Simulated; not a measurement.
System: a (100) slab cut from HfBe₂ (P6/mmm), ended by Be above and Hf below, 12 atoms in the cell.

```xyz
12
Lattice="3.1507 0.0000 0.0000 0.0000 3.7557 0.0000 0.0000 0.0000 26.9258" Properties=species:S:1:pos:R:3 pbc="T T T"
Hf    0.0000    1.8778    7.7163
Be    1.5753    0.0000    8.5739
Be    1.5753    1.8778    9.7035
Hf    0.0000    0.0000   10.7257
Be    1.5753    1.8778   11.8539
Be    1.5753    0.0000   12.9113
Hf    0.0000    1.8778   14.0182
Be    1.5753    0.0000   15.0747
Be    1.5753    1.8778   16.1746
Hf    0.0000    0.0000   17.2220
Be    1.5753    1.8778   18.3200
Be    1.5753    0.0000   19.2606
```

Level of theory: DFT PBEsol, scalar-relativistic, plane waves, PAW, no spin polarisation, 11×9×1 k mesh, 420 eV cutoff, Gaussian smearing of 0.1 eV.

What does the potential across the slab give for the work function?

The work function is 3.62 eV at the right face and 3.30 eV at the left. The vacuum levels differ by 0.32 eV, so the slab carries a dipole along its normal. The outermost atoms are 11.5 Å apart, which leaves 15.4 Å of vacuum in a cell 26.9 Å high.

Spin-orbit coupling is left out, which matters for Hf.

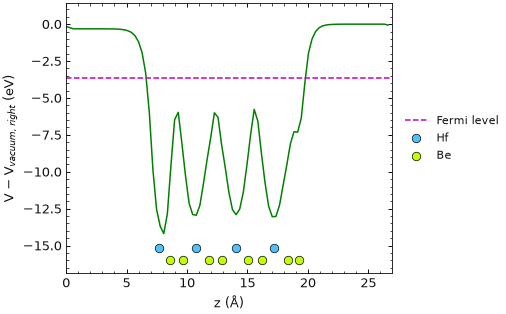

Plane-averaged electrostatic potential energy of an electron across the slab; circles at the bottom mark the heights of the atoms.

Time and hardware: the PBEsol single point behind this (12 atoms in its input) took 5.4 min on 2 threads of Arm Neoverse N1, with a peak memory of 1.3 GiB. The command was `dft run input.yaml --threads 2 --pin off --max-ram 4096MiB --backend cpu --events-out ev --progress --plain --runs-dir out`. The host was shared with other jobs. The program was a development build.
